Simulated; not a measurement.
# Which axis? Three views of TiI₃

TiI₃ in the orthorhombic space group Pmmn, a = 6.477 Å, b = 12.818 Å and c = 7.409 Å. This is the relaxed structure, by r²SCAN.

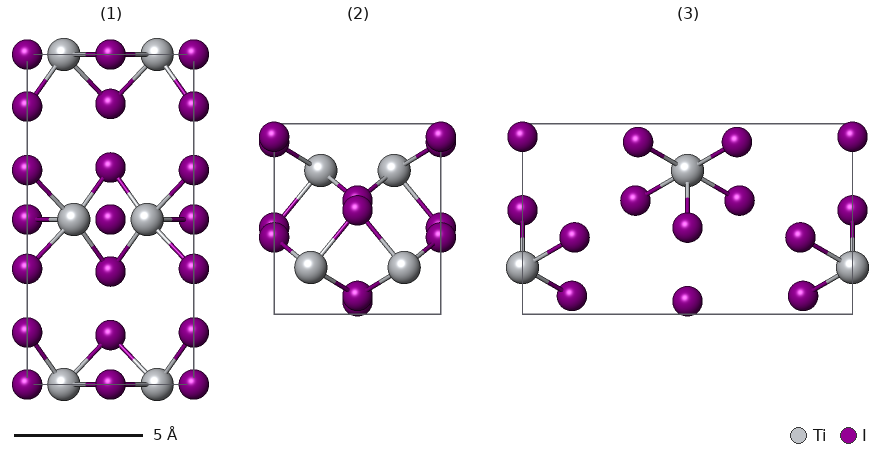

**Panel (1) looks down which axis?** Down c: its outline is spanned by a and b (6.48 by 12.82 Å), which the scale bar confirms.

**Panel (2) looks down which axis?** Down b: its outline is spanned by a and c (6.48 by 7.41 Å), which the scale bar confirms.

**Panel (3) looks down which axis?** Down a: its outline is spanned by b and c (12.82 by 7.41 Å), which the scale bar confirms.

Atoms that lie behind one another merge in such a view: the 27 balls drawn show at 17 places down a, 16 places down b and 27 places down c.

Whether TiI₃ takes this structure at room conditions isn't tested here.

Measured cost: 10 min on 4 threads of Arm Neoverse N1, shared host (cell relaxation, r2SCAN, TiI3, 16 atoms, k-mesh 6×3×5, cutoff 500 eV).
